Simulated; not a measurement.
**TiSiH₂ (quintet): inputs that go wrong at distance Ti1–Si2 = 6.886 Å**

3 inputs are run for TiSiH₂ (quintet) as typed; the log has to tell whether the result can be used and what must change.

Program: an electronic-structure code, Gaussian basis. Level of theory: the settings change from run to run. These are calculated values, not measurements.

12 further runs of the same task are left out: 1 for a mislabelled method, 10 that didn't finish, 1 set aside as unsound or not needed.

### Step 1. What is computed

The geometry derives from a PBE0/def2-TZVP stationary point (not a proven minimum). One bond is set to the value named and the two fragments are kept rigid.

4 atoms, charge 0, spin multiplicity 5.

Atoms are counted from 1 here; the program's logs count them from 0.

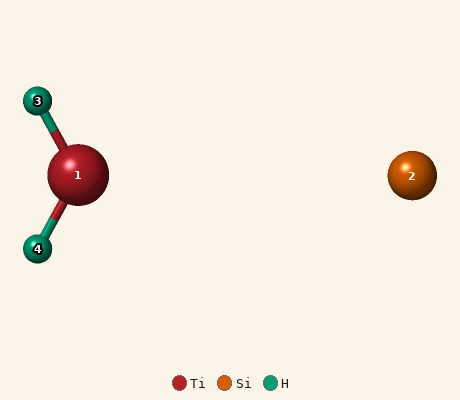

The structure; titanium red, silicon orange, hydrogen teal; atoms are numbered from 1 in the order of the file.

Coordinates:

```xyz
4

Ti    0.0000    0.0000    1.3028
Si    0.0000    0.0000   -5.5832
H     0.0000    1.5279    2.1402
H     0.0000   -1.5279    2.1402
```

### Step 2. Try 1

in.yaml reads:

```yaml
crystal:
  periodic: [false, false, false]
  atoms:
    - {symbol: Ti, position_ang: [0.000000, 0.000000, 2.461824]}
    - {symbol: Si, position_ang: [0.000000, 0.000000, -10.550652]}
    - {symbol: H, position_ang: [0.000000, 2.887214, 4.044415]}
    - {symbol: H, position_ang: [0.000000, -2.887214, 4.044415]}
basis:
  gaussian: {orbitals: def2-SVP}
magnetization: {spin_polarized: false, initial_magnetization: 4}
hamiltonian: {xc: hf}
accuracy: high
scf: {lower_state_search: full}
output: {orbitals: {seedname: orbitals}}
```

Started as:

```bash
$ dft run in.yaml --threads 1 --pin off --events-out ev --progress --plain --max-ram 2393MiB
```

Output:

```text
Functional definition: HF
  name "HF"
  cite "Fock, Z. Phys. 61, 126 (1930) doi:10.1007/BF01340294"
  parent pbe
  exchange = exact_x
  correlation = 0
1013 factors; integrals over basis functions are off by at most 4.2e-9 eV
mean field evaluation 1: about -30934.9139 eV, gradient 2.9e1 eV
mean field evaluation 2: about -30934.9584 eV, gradient 2.9e1 eV
mean field evaluation 4: about -30649.5307 eV, gradient 2.1e2 eV
mean field evaluation 8: about -30954.5093 eV, gradient 1.3e0 eV
mean field evaluation 16: about -30965.0516 eV, gradient 2.5e-2 eV
mean field evaluation 32: about -30965.0517 eV, gradient 2.5e-4 eV
mean field evaluation 64: about -30956.6141 eV, gradient 1.8e1 eV
mean field evaluation 96: about -30965.3898 eV, gradient 4.0e-1 eV
mean field evaluation 128: about -30965.4296 eV, gradient 2.6e-2 eV
mean field evaluation 160: about -30965.4214 eV, gradient 1.6e0 eV
mean field evaluation 192: about -30965.4267 eV, gradient 2.4e-1 eV
mean field evaluation 224: about -30964.5969 eV, gradient 5.7e0 eV
mean field evaluation 256: about -30965.7037 eV, gradient 4.6e-1 eV
mean field evaluation 288: about -30965.7208 eV, gradient 1.4e-1 eV
mean field evaluation 320: about -30965.6627 eV, gradient 5.7e0 eV
mean field evaluation 352: about -30965.7201 eV, gradient 2.6e-2 eV
mean field evaluation 384: about -30964.5745 eV, gradient 8.5e0 eV
mean field evaluation 416: about -30965.7167 eV, gradient 3.5e-2 eV
mean field evaluation 448: about -30965.7218 eV, gradient 5.3e-4 eV
mean field evaluation 480: about -30965.6931 eV, gradient 4.7e0 eV
mean field evaluation 512: about -30965.7218 eV, gradient 5.4e-3 eV
mean field evaluation 544: about -30965.7197 eV, gradient 4.8e-2 eV
mean field evaluation 576: about -30965.7151 eV, gradient 2.4e-2 eV
mean field evaluation 608: about -30965.7205 eV, gradient 3.3e-1 eV
mean field evaluation 640: about -30965.0202 eV, gradient 7.7e-1 eV
mean field evaluation 672: about -30965.7218 eV, gradient 4.3e-3 eV
mean field evaluation 704: about -30963.4481 eV, gradient 1.3e1 eV
mean field evaluation 736: about -30965.7215 eV, gradient 7.1e-2 eV
mean field evaluation 768: about -30965.7214 eV, gradient 7.7e-2 eV
mean field evaluation 800: about -30965.7105 eV, gradient 6.1e-2 eV
mean field evaluation 832: about -30965.2096 eV, gradient 5.2e0 eV
mean field evaluation 864: about -30965.7116 eV, gradient 6.2e-3 eV
mean field evaluation 896: about -30965.7097 eV, gradient 2.5e-1 eV
mean field evaluation 928: about -30964.8623 eV, gradient 5.5e0 eV
mean field evaluation 960: about -30964.8580 eV, gradient 5.5e0 eV
mean field evaluation 992: about -30965.7116 eV, gradient 3.8e-5 eV
mean field evaluation 1024: about -30965.7167 eV, gradient 7.6e-6 eV
mean field evaluation 1056: about -30965.0409 eV, gradient 5.9e-1 eV
mean field evaluation 1088: about -30965.4461 eV, gradient 1.8e-6 eV
mean field evaluation 1120: about -30949.8899 eV, gradient 1.6e1 eV
mean field evaluation 1152: about -30965.7084 eV, gradient 1.3e0 eV
mean field evaluation 1184: about -30965.7213 eV, gradient 2.7e-2 eV
mean field evaluation 1216: about -30964.9274 eV, gradient 1.6e0 eV
mean field evaluation 1248: about -30965.4152 eV, gradient 4.3e-2 eV
mean field evaluation 1280: about -30965.4319 eV, gradient 1.5e-2 eV
mean field evaluation 1312: about -30965.3581 eV, gradient 4.7e0 eV
mean field evaluation 1344: about -30965.0266 eV, gradient 1.3e-1 eV
mean field -30965.72180295 eV, -1137.9692869381 hartree, gradient 2.0e-8 eV, S^2 6.000000; 29 other end points of the search recorded, 0 dependent functions left out
reference -30965.72180295 eV, -1137.9692869381 hartree; 21, 17 occupied and 38, 42 virtual orbitals, 1013 factors
Total energy: -30965.72180295 eV, -1137.9692869381 hartree
```

It took 29 s on 1 thread of Intel Xeon 6975P-C, shared host.

Diagnosis: The run converged, which proves nothing about the input. The coordinates are scaled by the bohr-ångström factor. The shortest distance is 3.29 Å, against 1.74 Å in the geometry of step 1. Its energy belongs to another geometry. To mend it, restore the coordinates in ångström.

### Step 3. Try 2

in.yaml reads:

```yaml
crystal:
  periodic: [false, false, false]
  atoms:
    - {symbol: Ti, position_ang: [0.000000, 0.000000, 1.302759]}
    - {symbol: Si, position_ang: [0.000000, 0.000000, -5.583242]}
    - {symbol: H, position_ang: [0.000000, 1.527869, 2.140242]}
    - {symbol: H, position_ang: [0.000000, -1.527869, 2.140242]}
basis:
  gaussian: {orbitals: def2-SVP}
magnetization: {spin_polarized: false, initial_magnetization: 4}
correlation: {method: fic_mrcisd_q, electrons: outside_noble_gas, active_space: {window: {electrons: 6, orbitals: 6}, places: [1, 2]}}
```

Same command.

Output:

```text
Error: invalid value for `correlation.active_space`: name one of window, places and ras
```

Run time: 0.03 s. Hardware: 1 thread of Intel Xeon 6975P-C, shared host.

**Diagnosis.** The run was refused. The active space is defined twice. Cure: keep one definition.

### Step 4. Try 3

in.yaml reads:

```yaml
crystal:
  periodic: [false, false, false]
  atoms:
    - {symbol: Ti, position_ang: [0.050000, 0.050000, -5.283242]}
    - {symbol: Si, position_ang: [0.000000, 0.000000, -5.583242]}
    - {symbol: H, position_ang: [0.000000, 1.527869, 2.140242]}
    - {symbol: H, position_ang: [0.000000, -1.527869, 2.140242]}
basis:
  gaussian: {orbitals: def2-SVP}
magnetization: {spin_polarized: false, initial_magnetization: 4}
correlation: {method: bccd_t, electrons: outside_noble_gas}
scf: {lower_state_search: full}
```

Same command.

Output:

```text
Functional definition: HF
  name "HF"
  cite "Fock, Z. Phys. 61, 126 (1930) doi:10.1007/BF01340294"
  parent pbe
  exchange = exact_x
  correlation = 0
634 factors; integrals over basis functions are off by at most 5.1e-5 eV
mean field evaluation 1: about -28130.3244 eV, gradient 1.0e2 eV
mean field evaluation 2: about -28131.1711 eV, gradient 1.0e2 eV
mean field evaluation 4: about -28154.5311 eV, gradient 3.5e1 eV
mean field evaluation 8: about -28170.4682 eV, gradient 5.8e-1 eV
mean field evaluation 16: about -28171.4560 eV, gradient 4.0e0 eV
mean field evaluation 32: about -28147.4567 eV, gradient 1.3e1 eV
mean field evaluation 64: about -28171.5249 eV, gradient 6.4e-6 eV
mean field evaluation 96: about -28149.4418 eV, gradient 8.7e1 eV
mean field evaluation 128: about -28165.5716 eV, gradient 1.1e1 eV
mean field evaluation 160: about -27716.4464 eV, gradient 6.9e2 eV
mean field evaluation 192: about -28169.6480 eV, gradient 2.0e0 eV
mean field evaluation 224: about -27560.4924 eV, gradient 9.7e2 eV
mean field evaluation 256: about -28170.4809 eV, gradient 4.2e-2 eV
mean field evaluation 288: about -28170.4811 eV, gradient 9.5e-2 eV
mean field evaluation 320: about -28170.3855 eV, gradient 4.2e0 eV
mean field evaluation 352: about -28167.6158 eV, gradient 4.5e-2 eV
mean field evaluation 384: about -28149.4794 eV, gradient 8.0e1 eV
mean field evaluation 416: about -28168.2883 eV, gradient 2.8e1 eV
mean field evaluation 448: about -28167.4925 eV, gradient 3.8e1 eV
mean field evaluation 480: about -28171.5248 eV, gradient 2.6e-2 eV
mean field evaluation 512: about -28164.6524 eV, gradient 8.6e-1 eV
mean field evaluation 544: about -28164.6573 eV, gradient 1.1e-3 eV
mean field evaluation 576: about -28163.7182 eV, gradient 3.0e0 eV
mean field evaluation 608: about -28163.9006 eV, gradient 2.4e-3 eV
mean field evaluation 640: about -28166.1161 eV, gradient 3.1e-1 eV
mean field evaluation 672: about -28166.1861 eV, gradient 9.7e-2 eV
mean field evaluation 704: about -28161.2830 eV, gradient 1.3e-1 eV
mean field evaluation 736: about -28155.4787 eV, gradient 2.7e0 eV
mean field evaluation 768: about -28151.5075 eV, gradient 9.3e-4 eV
a density is far from that of the atoms, so the factors are made again for it
700 factors; integrals over basis functions are off by at most 5.1e-5 eV
mean field evaluation 800: about -28130.3244 eV, gradient 1.0e2 eV
mean field evaluation 832: about -28170.4433 eV, gradient 9.1e0 eV
mean field evaluation 864: about -28170.7831 eV, gradient 6.1e0 eV
mean field evaluation 896: about -28146.3131 eV, gradient 9.5e1 eV
mean field evaluation 928: about -28157.6300 eV, gradient 8.6e0 eV
mean field evaluation 960: about -27794.2849 eV, gradient 5.0e2 eV
mean field evaluation 992: about -28170.4898 eV, gradient 2.5e-1 eV
mean field evaluation 1024: about -28169.7396 eV, gradient 5.1e-1 eV
mean field evaluation 1056: about -28139.8329 eV, gradient 1.3e2 eV
mean field evaluation 1088: about -28170.4815 eV, gradient 1.6e-3 eV
mean field evaluation 1120: about -28170.4815 eV, gradient 3.0e-2 eV
mean field evaluation 1152: about -28167.6164 eV, gradient 2.0e-3 eV
mean field evaluation 1184: about -28146.3135 eV, gradient 9.5e1 eV
mean field evaluation 1216: about -28167.6165 eV, gradient 8.4e-2 eV
mean field evaluation 1248: about -28170.4815 eV, gradient 4.6e-2 eV
mean field evaluation 1280: about -28162.3936 eV, gradient 2.7e1 eV
mean field evaluation 1312: about -28164.6580 eV, gradient 2.3e-2 eV
mean field evaluation 1344: about -28162.0640 eV, gradient 7.5e-1 eV
mean field evaluation 1376: about -28163.9014 eV, gradient 9.6e-2 eV
mean field evaluation 1408: about -28166.1200 eV, gradient 6.0e-1 eV
mean field evaluation 1440: about -28166.1863 eV, gradient 1.5e-1 eV
mean field evaluation 1472: about -28166.1945 eV, gradient 6.7e-2 eV
mean field evaluation 1504: about -28161.2841 eV, gradient 1.1e-2 eV
mean field evaluation 1536: about -28155.6809 eV, gradient 1.9e0 eV
mean field evaluation 1568: about -28157.7313 eV, gradient 1.7e0 eV
mean field -28171.52550721 eV, -1035.2844670441 hartree, gradient 2.8e-6 eV, S^2 6.000000; 18 other end points of the search recorded, 0 dependent functions left out
mean field evaluation 1600: about -28169.5611 eV, gradient 9.4e0 eV
mean field evaluation 1632: about -28150.4001 eV, gradient 6.4e1 eV
mean field evaluation 1664: about -28165.3496 eV, gradient 1.6e1 eV
determinant -28171.52550721 eV, -1035.2844670441 hartree, with singles and doubles -28172.94217609 eV, -1035.3365286652 hartree
determinant -28170.48150012 eV, -1035.2461004913 hartree, with singles and doubles -28171.69135472 eV, -1035.2905618277 hartree
14 core orbitals not correlated, not the lowest: weight in the atoms' cores, before any rotation towards them, 0.768 or more for the frozen orbitals, at most 0.091 for the correlated occupied ones
reference -28171.52550721 eV, -1035.2844670441 hartree; 7, 3 occupied and 38, 42 virtual orbitals, 700 factors
second order -1.20038429 eV of doubles, -0.02719758 eV of singles
cycle   1  -1.42220799 eV  change   -1.7e-1 eV  update   1.0e-2
cycle   2  -1.42659667 eV  change   -4.4e-3 eV  update   3.0e-3
cycle   3  -1.42701532 eV  change   -4.2e-4 eV  update   8.3e-4
cycle   4  -1.42702663 eV  change   -1.1e-5 eV  update   2.5e-4
cycle   5  -1.42701322 eV  change    1.3e-5 eV  update   6.6e-5
cycle   6  -1.42701720 eV  change   -4.0e-6 eV  update   1.7e-5
cycle   7  -1.42701674 eV  change    4.5e-7 eV  update   3.3e-6
perturbative correction -0.01850337 eV, -0.0006799865 hartree
Total energy: -28172.97102733 eV, -1035.3375889286 hartree
```

It took 10 s on 1 thread of Intel Xeon 6975P-C, shared host.

What is wrong: The run converged, which proves nothing about the input. One atom lies on top of another. The shortest distance is 0.31 Å, against 1.74 Å in the geometry of step 1. Its energy belongs to another geometry. Fix: restore its position.

### Step 5. Summary

```tsv
try	level	ended	cause	time
1	HF/def2-SVP	converged	the coordinates are scaled by the bohr-ångström factor	29 s
2	MRCISD+Q(6,6)/def2-SVP	refused	the active space is defined twice	0.03 s
3	BCCD(T) on ROHF/def2-SVP	converged	one atom lies on top of another	10 s
```

2 converged, 1 refused. The input that converges on a wrong geometry or spin is the dangerous one: no error points at it, so geometry and ⟨S²⟩ have to be checked.
